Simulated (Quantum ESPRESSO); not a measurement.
# Energy of SrMn₂As₂ against its magnetic moment

SrMn₂As₂ in the trigonal space group P3̄m1, a = 4.076 Å and c = 7.351 Å. The total spin moment was held at a series of values (the cell holds 5 atoms), calculated in Quantum ESPRESSO with the LDA functional (a plane-wave cutoff of 544 eV and 8 × 8 × 4 k-points). The second plot shows the slope dE/dM, which is the magnetic field needed to hold each moment. Energies count from the state without a moment.

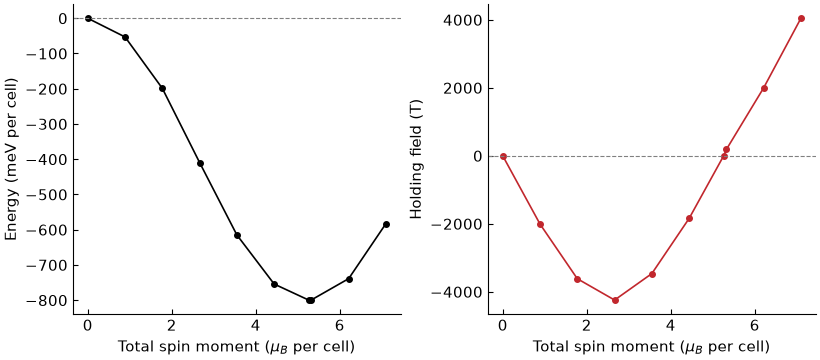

The curve falls from the start: without spin the crystal is unstable towards a moment, as by Stoner's criterion. A run with a free moment settles at 5.26 μB per cell, where the slope vanishes. The lowest point of the curve is 800 meV below the state without spin. Holding 7.10 μB would take about 4000 T. Only uniform moments are compared here, while the real crystal is an antiferromagnet below about 120 K (arXiv:1605.02052). The cell is a computed one from the Materials Project, not a measured one.

Wall times in the study that this comes from, which may hold more runs than are used here (Quantum ESPRESSO's pw.x, SCF, LDA, spin-polarised, SrMn2As2, 5 atoms, k-mesh 8×8×4, cutoff 544.2 eV): 10 runs, 83 to 92 s each, on 2 MPI ranks of Intel Xeon 6975P-C (Granite Rapids), shared host.

[This study's Quantum ESPRESSO runs used version 7.5.]
